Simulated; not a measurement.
# TbCuGe: unfolded bands

How much of the parent's band structure survives the superstructure in TbCuGe? Spin–orbit coupling is left out of the bands unless a step names it.

Program: an electronic-structure code. Level of theory: DFT, LDA+U, plane-wave PAW, default files, scalar-relativistic. Results are calculated unless marked as measured.

In doubt: a part-filled 4f shell, where there is one, can sit in one of many states, so energies may not be the lowest and differences between runs may mislead; derivatives with an open 4f shell can jump between states, which bears on forces and vibrations.

### Step 1. The structure

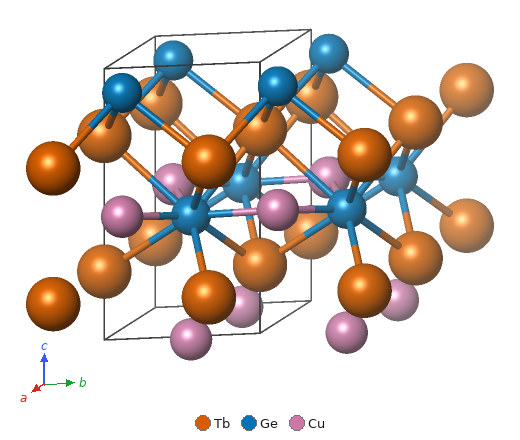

Start, viewed slightly off an axis; terbium orange, germanium blue, copper pink. 2×2×1 cells are drawn. Bonds to atoms that aren't drawn are left out. Some periodic images of atoms are drawn too.

As a file:

```cif
data_structure
_symmetry_space_group_name_H-M 'P6_3mc'
_symmetry_Int_Tables_number 186
_cell_length_a 4.2197
_cell_length_b 4.2197
_cell_length_c 7.3886
_cell_angle_alpha 90.000
_cell_angle_beta 90.000
_cell_angle_gamma 120.000
_cell_volume 113.93
loop_
_atom_site_label
_atom_site_type_symbol
_atom_site_symmetry_multiplicity
_atom_site_Wyckoff_symbol
_atom_site_fract_x
_atom_site_fract_y
_atom_site_fract_z
_atom_site_occupancy
Tb1 Tb 2 a 0.00000 0.00000 0.25218 1
Ge1 Ge 2 b 0.66667 0.33333 0.98233 1
Cu1 Cu 2 b 0.33333 0.66667 0.02599 1
```

### Step 2. Effective bands

The supercell folds the bands of 2 small cells together. Projecting each state on the small cell's wave vectors undoes that and gives the initial-state part of what angle-resolved photoemission maps, without matrix elements.

input.yaml

```yaml
crystal:
  lattice:
    - [4.2196951254, 0.0, 0.0]
    - [-2.1098475627, 3.6543631748, 0.0]
    - [0.0, 0.0, 7.38856615]
  atoms:
    - { symbol: Tb, position: [0.0, 0.0, 0.25217883], spin: 6.0 }
    - { symbol: Tb, position: [0.0, 0.0, 0.75217883], spin: 6.0 }
    - { symbol: Ge, position: [0.6666666667, 0.3333333333, 0.98232703] }
    - { symbol: Ge, position: [0.3333333333, 0.6666666667, 0.48232703] }
    - { symbol: Cu, position: [0.3333333333, 0.6666666667, 0.02599314], spin: 0.6 }
    - { symbol: Cu, position: [0.6666666667, 0.3333333333, 0.52599314], spin: 0.6 }
magnetization:
  spin_polarized: true
kpoints:
  mp_grid: { grid: [12, 12, 6] }
  band_path:
    path:
      - [[0.0, 0.0, 0.0], [0.5, 0.0, 0.0], [0.333333, 0.333333, 0.0], [0.0, 0.0, 0.0], [0.0, 0.0, 0.5], [0.5, 0.0, 0.5], [0.333333, 0.333333, 0.5], [0.0, 0.0, 0.5]]
      - [[0.5, 0.0, 0.5], [0.5, 0.0, 0.0]]
      - [[0.333333, 0.333333, 0.5], [0.333333, 0.333333, 0.0]]
    npoints: 5
scf:
  occupations: { method: fermi_dirac, width: 0.05 }
  n_extra_bands: 10
hamiltonian:
  xc: lda
  pseudopotentials: { kind: paw }
  hubbard: [{ species: Tb, l: f, u_eff: 6 }]
output:
  forces: true
  stress: true
  dos:
    projected: true
    de: 0.05
    e_range: [-30, 12]
    nscf_kmesh: { grid: [12, 12, 8] }
  fatbands: true
  eigenstates:
    kpoints:
      - [0.0, 0.0, 0.0]
      - [0.05, 0.0, 0.0]
      - [0.1, 0.0, 0.0]
      - [0.15, 0.0, 0.0]
      - [0.2, 0.0, 0.0]
      - [0.25, 0.0, 0.0]
      # [... 29 more points ...]
      - [0.0, 0.0, -0.2]
      - [0.0, 0.0, -0.1]
    e_range: [-9.0, 4.0]
    unfold: { supercell_matrix: [[1, 0, 0], [0, 1, 0], [0, 0, 2]] }
```

Command:

```
dft run input.yaml --threads 4 --pin off --max-ram 10240MiB --backend cpu --events-out ev --progress --plain --runs-dir out
```

Numbers of over 12 decimals in the logs are rounded to 6 here.

What it wrote:

```text
Warning: the band count 62 (scf.n_extra_bands) hosts the net moment |M| = 13.2000 μB (N_el = 104) but caps the reachable moment at 2·n_bands − N_el = 20.0000 μB, below the 71 bands that the automatic rule leaves for it — a moment growing past the seed, or the majority channel's smearing tail, pins there with fewer empty majority states than that count leaves; raise or omit scf.n_extra_bands unless the cap is intended
Tb: projections on atomic orbitals take those of the free atom [Kr 4d10] 4f9 5s2 5p6 5d0 6s2, of charge +0.00 (hamiltonian.pseudopotentials.projection_atoms); the dataset's partial waves leave at most 4.5e-4 of an orbital's norm unspanned inside its sphere
Ge: projections on atomic orbitals take those of the free atom [Ar] 3d10 4s2 4p2, of charge +0.00 (hamiltonian.pseudopotentials.projection_atoms); the dataset's partial waves leave at most 1.2e-6 of an orbital's norm unspanned inside its sphere
Cu: projections on atomic orbitals take those of the free atom [Ne] 3s2 3p6 3d10 4s1, of charge +0.00 (hamiltonian.pseudopotentials.projection_atoms); the dataset's partial waves leave at most 2.0e-6 of an orbital's norm unspanned inside its sphere
scf.n_extra_bands = 10 over 52 filled bands (N_el = 104.0): the run solves 62 bands
Engine: dft, aarch64-unknown-linux-gnu
Pseudopotentials: kind: paw
Pseudopotential: Tb, paw, valence charge 19, recommended cutoff 420 eV (normal), Tb.paw
Pseudopotential: Ge, paw, valence charge 14, recommended cutoff 420 eV (normal), Ge.paw
Pseudopotential: Cu, paw, valence charge 19, recommended cutoff 420 eV (normal), Cu.paw
Functional definition: SPW92
  exchange = slater_x
  correlation = pw_c
Crystal: 6 atoms, lattice volume = 113.934 Å³
Basis set: ecut = 420 eV, 2251 PW (Γ)
Bands: 68, of which v1, the nominal top of the filled ones, is band 52 counted from 1 (51 counted from 0)
Symmetry: 12 space group operations
Space group: P63mc (ITA 186), of the structure as read, at distance tolerance 4.8e-5 Å
Magnetic group: BNS 186.203 (UNI 1433), of the structure as read, at distance tolerance 4.8e-5 Å
k-points: 76 of 864 (time reversal used)
Non-local potential: Tb, projectors of the file, l = 0: 3, l = 1: 2, l = 2: 2, l = 3: 3
Non-local potential: Ge, projectors of the file, l = 0: 2, l = 1: 2, l = 2: 3, l = 3: 1
Non-local potential: Cu, projectors of the file, l = 0: 3, l = 1: 2, l = 2: 3, l = 3: 1
PAW form: soft (Blöchl's): semilocal exchange-correlation on the pseudo side does not see the compensation charge
PAW frozen core: Tb, regenerated for the run's functional, and the local potential with it (the file was generated under x = pbe(κ = 0.804, μ = 0.219515), c = pbe(β = 0.066725))
PAW frozen core: Ge, regenerated for the run's functional, and the local potential with it (the file was generated under x = pbe(κ = 0.804, μ = 0.219515), c = pbe(β = 0.066725))
PAW frozen core: Cu, regenerated for the run's functional, and the local potential with it (the file was generated under x = pbe(κ = 0.804, μ = 0.219515), c = pbe(β = 0.066725))
PAW one-centre angular grid: Tb, 590 points (default); XC on 64 Gauss nodes
PAW one-centre angular grid: Ge, 590 points (default); XC on 64 Gauss nodes
PAW one-centre angular grid: Cu, 590 points (default); XC on 64 Gauss nodes
Initial density: superposition of atomic densities (chi_scale 0.1, normalization cell)
Starting moments: Σ|m| = 1.2 μB on 2 of 6 sites
Initial wavefunctions: pseudopotential atomic-orbital guess
Functional: x = slater, c = lda
SCF iter   1: F=—  HF=-41017.049123 eV  |F-HF|=—  |Δ(HF+E_count)|=         —  Δρ=1.53e-1 (↑1.53e-1 ↓1.18e-1)  dr2=5.65e1  dr2_m=1.68e0  M=12.264 μB ∫|m|=12.463 μB  β_m=0.30  ethr=3.10e-3  ⟨swp⟩=5.6  Hψ=33729  notcnv=0  defer=68
preconditioner: auto → Kerker (q_TF=auto, 2.687 Å⁻¹)  [metal: Δε(μ)=0.006 eV  Ē_g=13.201 eV  σ=0.050 eV  W_gap=0.03  n_scr=36 (ndim 8)  ℏωp=31.9 eV  f_vac=0.000  D(μ)=3.24/eV (n_scr^D=22)]
spin=Collinear: Kerker preconditioning applied to the charge; magnetization (m = ρ↑ − ρ↓) channel mixes plain (no charge-response kernel on spin).
SCF iter   2: F=—  HF=-41015.067494 eV  |F-HF|=—  |Δ(HF+E_count)|=    1.98e0  Δρ=8.85e-2 (↑2.40e-2 ↓8.85e-2)  dr2=8.25e0  dr2_m=1.59e0  M=12.082 μB ∫|m|=12.302 μB  β_m=0.28  ethr=3.10e-3  ⟨swp⟩=3.0  Hψ=24288  notcnv=0
SCF iter   3: F=—  HF=-41013.126903 eV  |F-HF|=—  |Δ(HF+E_count)|=    1.94e0  Δρ=4.45e-2 (↑2.73e-2 ↓4.45e-2)  dr2=2.28e0  dr2_m=1.03e0  M=12.109 μB ∫|m|=12.344 μB  β_m=0.33  ethr=3.10e-3  ⟨swp⟩=2.1  Hψ=21949  notcnv=0  defer=1
SCF iter   4: F=—  HF=-41013.312677 eV  |F-HF|=—  |Δ(HF+E_count)|=   1.86e-1  Δρ=1.96e-2 (↑1.72e-2 ↓1.96e-2)  dr2=8.49e-1  dr2_m=2.11e-1  M=12.131 μB ∫|m|=12.364 μB  β_m=0.50  ethr=2.19e-3  ⟨swp⟩=2.1  Hψ=13097  notcnv=0  defer=2
SCF iter   5: F=—  HF=-41013.150977 eV  |F-HF|=—  |Δ(HF+E_count)|=   1.62e-1  Δρ=2.65e-3 (↑2.38e-3 ↓2.65e-3)  dr2=3.19e-2  dr2_m=8.87e-4  M=12.147 μB ∫|m|=12.424 μB  β_m=0.75  ethr=8.16e-4  ⟨swp⟩=3.3  Hψ=18592  notcnv=0  defer=5
SCF iter   6: F=—  HF=-41013.191213 eV  |F-HF|=—  |Δ(HF+E_count)|=   4.02e-2  Δρ=9.12e-4 (↑7.50e-4 ↓9.12e-4)  dr2=3.80e-3  dr2_m=7.59e-5  M=12.144 μB ∫|m|=12.412 μB  β_m=0.78  ethr=3.06e-5  ⟨swp⟩=2.5  Hψ=21359  notcnv=0
SCF iter   7: F=—  HF=-41013.193291 eV  |F-HF|=—  |Δ(HF+E_count)|=   2.08e-3  Δρ=6.84e-4 (↑6.75e-4 ↓6.84e-4)  dr2=1.38e-3  dr2_m=3.72e-5  M=12.140 μB ∫|m|=12.403 μB  β_m=0.75  ethr=3.65e-6  ⟨swp⟩=2.0  Hψ=19458  notcnv=0
SCF iter   8: F=—  HF=-41013.192727 eV  |F-HF|=—  |Δ(HF+E_count)|=   5.64e-4  Δρ=2.82e-4 (↑1.91e-4 ↓2.82e-4)  dr2=2.33e-4  dr2_m=3.44e-6  M=12.140 μB ∫|m|=12.404 μB  β_m=0.88  ethr=1.33e-6  ⟨swp⟩=2.0  Hψ=16352  notcnv=0
SCF iter   9: F=—  HF=-41013.192697 eV  |F-HF|=—  |Δ(HF+E_count)|=   3.09e-5  Δρ=1.77e-4 (↑1.36e-4 ↓1.77e-4)  dr2=1.08e-4  dr2_m=5.55e-7  M=12.140 μB ∫|m|=12.404 μB  β_m=0.94  ethr=2.24e-7  ⟨swp⟩=2.0  Hψ=16138  notcnv=0
Bands: 62, of which v1, the nominal top of the filled ones, is band 52 counted from 1 (51 counted from 0)
Initial density: handed on by an earlier stage of this run
Starting moments: Σ|m| = 1.2 μB on 2 of 6 sites; this step starts from the density that it was given
SCF iter   1: F=—  HF=-41013.214442 eV  |F-HF|=—  |Δ(HF+E_count)|=         —  Δρ=1.73e-2 (↑3.80e-4 ↓1.73e-2)  dr2=5.34e-2  dr2_m=7.92e-2  M=12.126 μB ∫|m|=12.379 μB  ethr=9.62e-7  ⟨swp⟩=8.8  Hψ=54008  notcnv=0  defer=138
iteration 1: the SCF starts in the orbital order of the open f shells that the search before it chose, by its bands or by converging an SCF in each of two, with that order's moments; the next order that was found lies 5 meV higher
preconditioner: auto → Kerker (q_TF=auto, 2.687 Å⁻¹)  [metal: Δε(μ)=0.034 eV  Ē_g=12.620 eV  σ=0.050 eV  W_gap=0.17  n_scr=36 (ndim 8)  ℏωp=31.9 eV  f_vac=0.000  D(μ)=1.32/eV (n_scr^D=2)]
spin=Collinear: Kerker preconditioning applied to the charge; magnetization (m = ρ↑ − ρ↓) channel mixes plain (no charge-response kernel on spin).
SCF iter   2: F=—  HF=-41013.226618 eV  |F-HF|=—  |Δ(HF+E_count)|=   1.22e-2  Δρ=1.55e-3 (↑1.55e-3 ↓1.52e-3)  dr2=6.93e-3  dr2_m=8.07e-5  M=12.125 μB ∫|m|=12.392 μB  β_m=0.30  ethr=9.62e-7  ⟨swp⟩=5.2  Hψ=28285  notcnv=0
SCF iter   3: F=—  HF=-41013.225594 eV  |F-HF|=—  |Δ(HF+E_count)|=   1.02e-3  Δρ=6.62e-4 (↑6.62e-4 ↓3.62e-4)  dr2=4.25e-4  dr2_m=4.48e-5  M=12.124 μB ∫|m|=12.391 μB  β_m=0.28  ethr=9.62e-7  ⟨swp⟩=2.0  Hψ=17962  notcnv=0
SCF iter   4: F=—  HF=-41013.225459 eV  |F-HF|=—  |Δ(HF+E_count)|=   1.35e-4  Δρ=4.11e-4 (↑4.11e-4 ↓2.14e-4)  dr2=2.07e-4  dr2_m=2.79e-5  M=12.124 μB ∫|m|=12.392 μB  β_m=0.52  ethr=4.09e-7  ⟨swp⟩=2.0  Hψ=14039  notcnv=0
SCF iter   5: F=—  HF=-41013.225403 eV  |F-HF|=—  |Δ(HF+E_count)|=   5.58e-5  Δρ=1.15e-4 (↑1.15e-4 ↓6.39e-5)  dr2=1.80e-5  dr2_m=1.31e-6  M=12.124 μB ∫|m|=12.393 μB  β_m=0.57  ethr=1.99e-7  ⟨swp⟩=2.0  Hψ=13068  notcnv=0
SCF iter   6: F=—  HF=-41013.225403 eV  |F-HF|=—  |Δ(HF+E_count)|=   4.53e-7  Δρ=6.73e-5 (↑6.73e-5 ↓5.42e-5)  dr2=9.06e-6  dr2_m=8.58e-8  M=12.124 μB ∫|m|=12.393 μB  β_m=0.72  ethr=1.73e-8  ⟨swp⟩=2.0  Hψ=14683  notcnv=0
SCF iter   7: F=—  HF=-41013.225402 eV  |F-HF|=—  |Δ(HF+E_count)|=   9.30e-7  Δρ=5.90e-6 (↑4.41e-6 ↓5.90e-6)  dr2=7.09e-8  dr2_m=5.13e-9  M=12.124 μB ∫|m|=12.393 μB  β_m=0.85  ethr=9.62e-11  ⟨swp⟩=5.0  Hψ=46506  notcnv=0
SCF iter   8: F=—  HF=-41013.225402 eV  |F-HF|=—  |Δ(HF+E_count)|=   2.46e-7  Δρ=8.09e-6 (↑7.29e-6 ↓8.09e-6)  dr2=1.74e-7  dr2_m=3.54e-9  M=12.124 μB ∫|m|=12.393 μB  β_m=0.93  ethr=6.82e-11  ⟨swp⟩=4.7  Hψ=33754  notcnv=0
SCF iter   9: F=-41013.225402 eV  HF=-41013.225402 eV  |F-HF|=3.24e-8  |Δ(HF+E_count)|=   8.33e-8  Δρ=3.28e-6 (↑2.20e-6 ↓3.28e-6)  dr2=1.31e-8  dr2_m=1.73e-9  M=12.124 μB ∫|m|=12.393 μB  ethr=6.82e-11  ⟨swp⟩=2.5  Hψ=34251  notcnv=0
SCF 1 converged in 9 iterations: F = -41013.225402 eV  dr2 = 1.31e-8
  greatest PAW one-centre occupation: 1.000 electrons in one spin orbital (limit 2), on the Cu atom at site 5 (counted from 0), in its partial waves of l = 0
NSCF: frozen V_eff on 48 k-points
NSCF: frozen V_eff on 95 k-points
[...]
SCF converged after 18 iterations (9 of them in the search for the orbital order of the open f shells)
Magnetization: 12.1244 μB (58.0622 up, 45.9378 down)
Absolute magnetization: 12.3954 μB (∫|ρ↑−ρ↓|, with the PAW one-centre terms)
Spin contamination: 0.0283 ħ² per cell (⟨S²⟩ above its minimum at these occupations)
Per-site moments (μB) at R_I (Å): [(6.042550, 1.218667), (6.042550, 1.218667), (-0.032083, 1.013724), (-0.032083, 1.013724), (-0.014013, 1.013724), (-0.014013, 1.013724)]
Free energy (F): -41013.225402 eV
Harris-Foulkes:  -41013.225402 eV  (|F-HF|=3.24e-8)
Internal energy: -41013.214918 eV  (E = F + TS)
E sigma→0 (E₀):  -41013.220160 eV
Entropy (-TS):   -0.010484 eV (-1.747 meV/atom)
Fermi energy:    13.915003 eV
--- Per-component energies (eV) ---
  E_band       = -1033.370960
  E_kinetic    = 1543.267821
  E_local      = -18926.715085  (includes V_loc(G=0)·N_el)
  E_nonlocal   = 2947.501449
  E_hartree    = 8162.234815
  E_xc         = -711.614329
  E_vxc        = -780.378727  (∫ρ·V_xc dr)
  E_hubbard    = 0.398406  (on-site DFT+U / exact-exchange correction)
  E_vhub       = -47.242348  (the Hubbard potential's part of the band-sum identity)
  E_paw        = -20069.498593  (= ΣΔE_a)
  E_vpaw       = -2094.262159  (= ΣTr[D̂ρ^β])
  E_aug_tail   = 0.001053  (compensation charges beyond the density's cutoff)
  E_ewald      = -13966.360970
  E_core_change = 7.570515  (= ΣΔE_core)
  E_smearing   = -0.010484  (= −TS)
  E_closure    = -0.000000  (closes the sum)
  Σ components = -41013.225402   (vs F -41013.225402, Δ=0.00e0)
--- Forces (eV/Å), atoms counted from 1 ---
  atom   1  Tb     0.00000000    -0.00000000    -0.02177371
  atom   2  Tb    -0.00000000     0.00000000    -0.02177371
  atom   3  Ge    -0.00000000     0.00000000     0.03898787
  atom   4  Ge     0.00000000    -0.00000000     0.03898787
  atom   5  Cu     0.00000000    -0.00000000    -0.01722390
  atom   6  Cu    -0.00000000     0.00000000    -0.01722390
  max |Σ_I F_I| component: 1.95e-5 eV/Å
--- Stress (GPa, compression-positive) ---
       -5.807495       0.000000      -0.000000
        0.000000      -5.807495       0.000000
       -0.000000       0.000000      -5.429340
  P = ⅓ Tr σ = -5.6814 GPa (-56.814 kbar)
--- Band table (eV; the first three rows and the last of 152) ---
  k-point 0 ↑: bands = [... 48 lower, 10.4385, 10.4385, 10.7468, 10.7468, 10.9793, 12.8630, 12.8630, 13.7875, ... 6 higher]
  k-point 1 ↑: bands = [... 48 lower, 10.4524, 10.4524, 10.7173, 10.7173, 11.0672, 12.9519, 12.9519, 13.5681, ... 6 higher]
  k-point 2 ↑: bands = [... 48 lower, 10.4949, 10.4949, 10.6455, 10.6455, 11.3789, 12.8214, 13.2010, 13.2010, ... 6 higher]
  k-point 75 ↓: bands = [... 48 lower, 15.6351, 15.6351, 15.6854, 15.6854, 15.7219, 15.7219, 15.9163, 15.9163, ... 6 higher]
Occupation matrices written to <dir>
```

The job ended after 4.6 min (4 threads of Arm Neoverse V1, shared host; peak memory 1.5 GiB; 18 min of CPU time).

Numbers from this step:

```yaml
free_energy: -41013.2254 eV
energy_at_zero_smearing: -41013.2202 eV
smearing_term_ts: 0.01048 eV
fermi_energy: 13.92 eV
magnetization: 12.12 μB
absolute_magnetization: 12.40 μB
site_moments: 6.043, 6.043, -0.03208, -0.03208, -0.01401, -0.01401 μB
symmetry_operations: 12
pressure: -5.681 GPa
zero_of_energy: Fermi level
share_of_occupied_states_in_no_projected_shell: 0.0034 of the occupied states in the window
dos_at_the_fermi_level: 1.070 states/eV/cell
```

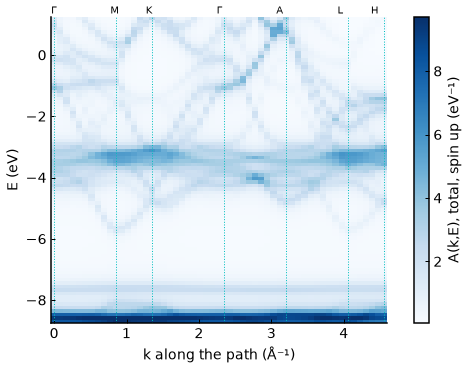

A(k,E), total, spin up over k along the path and E. Zero: Fermi level.

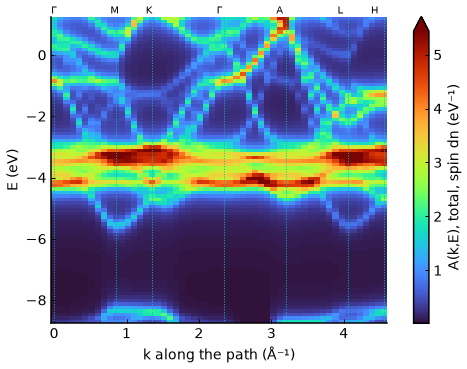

A(k,E), total, spin dn over k along the path and E. Zero: Fermi level.

The electronic bands at the labelled points (eV, zero at the Fermi level; # counts the bands kept):

```tsv
point	up #31	up #32	up #33	up #34	down #18	down #19	down #20	down #21
Γ	0.74	0.74	0.95	1.25	0.24	0.67	0.90	0.90
M	-1.48	-0.87	-0.28	0.35	-1.52	-1.32	-0.87	0.00
K	-1.43	-1.43	1.30	1.30	-1.60	-1.27	-1.27	1.51
Γ	0.74	0.74	0.95	1.25	0.24	0.67	0.90	0.90
A	-0.34	-0.34	1.35	1.35	-0.20	-0.20	-0.20	1.22
L	-1.03	-1.03	0.13	0.13	-1.59	-0.85	-0.85	0.42
H	-0.98	-0.98	0.28	0.28	-2.67	-0.83	-0.83	0.56
A	-0.34	-0.34	1.35	1.35	-0.20	-0.20	-0.20	1.22
jump to L	-1.03	-1.03	0.13	0.13	-1.59	-0.85	-0.85	0.42
M	-1.48	-0.87	-0.28	0.35	-1.52	-1.32	-0.87	0.00
jump to H	-0.98	-0.98	0.28	0.28	-2.67	-0.83	-0.83	0.56
K	-1.43	-1.43	1.30	1.30	-1.60	-1.27	-1.27	1.51
```

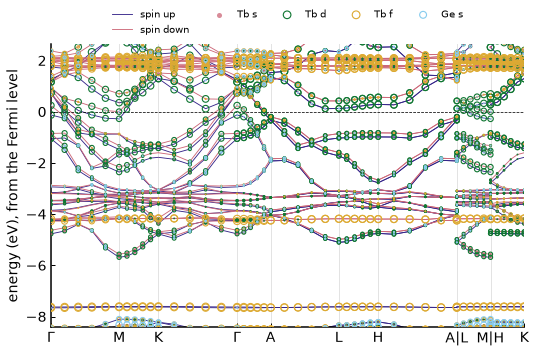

Electronic bands along the path; the two colours are the two spins; dots are coloured as in the legend, and their area grows with the weight.

Peaks of A(k,E) at the labelled points: for each region the eleven nearest the zero at most, each over 6 % of that point's highest, and the highest may be left out; weight and spread sum the levels within three half widths or 0.3 eV, so near peaks share levels. Peaks of the spectral function, the first 40 of 48 rows:

```tsv
point	weight on	E (eV)	A (1/eV)	weight near the peak	rms spread of levels (eV)
Γ	total	-4.22	7.156	5.016	0.191
Γ	total	-3.86	6.603	7.946	0.308
Γ	total	-3.5	7.062	7.07	0.264
Γ	total	-3.2	6.372	6.052	0.242
Γ	total	-1.02	5.533	3.593	0.102
Γ	total	-0.88	5.559	3.593	0.102
Γ	total	-0.12	2.645	1.737	0.186
Γ	total	0.24	2.677	2.424	0.32
Γ	total	0.94	3.563	3.174	0.26
M	total	-3.48	10.52	9.171	0.171
M	total	-3.28	11.79	9.329	0.173
M	total	-1.48	1.894	0.949	0.125
M	total	-0.88	4.381	2.117	0.147
M	total	-0.26	2.421	1.457	0.14
M	total	0	2.573	2.337	0.261
M	total	0.36	2.737	2.489	0.28
M	total	0.7	2.544	1.744	0.174
K	total	-8.6	11.11	8.08	0.174
K	total	-7.62	2.677	1.022	0.012
K	total	-4.72	4.4	2.718	0.176
K	total	-4.2	5.758	2.824	0.09
K	total	-3.12	11.96	8.195	0.163
K	total	-1.38	1.274	0.702	0.14
A	total	-8.54	10.02	7.038	0.116
A	total	-7.66	2.546	1.012	0.016
A	total	-4.66	4.34	4.491	0.23
A	total	-4.24	7.626	5.984	0.26
A	total	-3.86	6.61	8.054	0.319
A	total	-3.48	7.498	6.93	0.261
A	total	-3.2	6.153	5.948	0.235
A	total	0.88	7.917	7.425	0.206
A	total	1.2	8.555	5.728	0.161
L	total	-4.14	5.776	3.037	0.182
L	total	-3.5	10.96	9.829	0.189
L	total	-3.28	12.09	9.671	0.184
L	total	-2.32	3.612	1.89	0.098
L	total	-2.2	3.601	1.89	0.098
L	total	-1.5	4.909	3.051	0.125
L	total	-0.26	1.021	0.543	0.14
L	total	-0.02	0.963	0.663	0.23
```

The DOS has structure finer than the step of the table below, so its rows give means over 2 eV, whole bins alone (the curve runs from -25.5 to 0.975 eV). Peaks (eV: height): total -24.0: 200, -23.3: 31.4, -8.7: 44.7, -8.5: 64.4; Cu 3d -3.5: 18.2, -3.3: 27.3; Tb 4f -8.7: 41.4, -8.5: 59.9, -7.6: 19.9, -4.2: 13.5; Tb 5d -8.4: 1.10, -3.7: 1.20, -1.0: 2.48, 0.6: 3.27; Ge 4p -4.5: 1.72, -3.7: 2.11, -2.0: 1.78, -1.0: 3.32.

* holds the states left over by the projection beside any projected weight of its own, shared among the starred shells. DOS against E, zero at the Fermi level; means over each step; 7 of 12 lines; values in states/eV/cell:

```tsv
E (eV)	total	Cu 3d	Tb 4f	Tb 5d	Ge 4p	Ge 4s	Cu 4s
-24	13.0	0.00448	7.2e-4	0.0144	0.0258	0.00416	0.00880
-22	3.00	0.00371	1.9e-4	0.0133	0.0331	0.00596	0.0102
-20	0	0	0	0	0	0	0
-18	0	0	0	0	0	0	0
-16	0	0	0	0	0	0	0
-14	0	0	0	0	0	0	0
-12	0	0	0	0	0	0	0
-10	0.802	0.0161	0.159	0.0639	0.0123	0.314	0.0943
-8	8.20	0.0661	6.81	0.321	0.0140	0.793	0.0817
-6	0.273	0.0255	7.5e-4	0.0744	0.0965	0.00656	0.0385
-4	11.6	8.16	1.01	0.733	1.08	0.0723	0.263
-2	3.90	1.23	0.0237	0.924	1.34	0.0883	0.0925
```

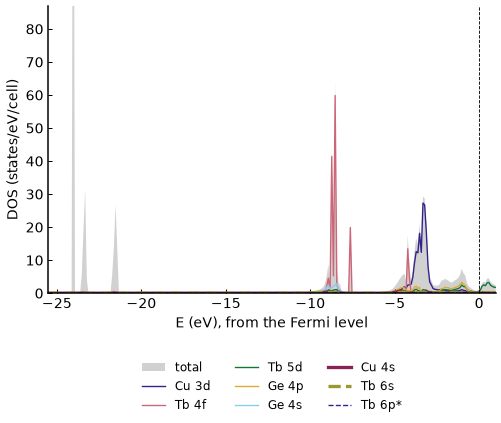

DOS against E. The peaks of deep states run off the scale.

[end of part 1 of 2]

[Logs are printed without paths, hosts, clocks, repeated set-up lines and the standing remarks that a program may print on its own settings, such as how far it seeks lower states.]

[Hosts, paths, dates, database ids (printed as entryN), source tags and the programs' standing remarks are cut or masked in the printed files.]

[Maps of the electrostatic potential energy from the program leave out the sawtooth potential of an applied field or a dipole correction, so their vacuum need not be flat; work functions include it.]
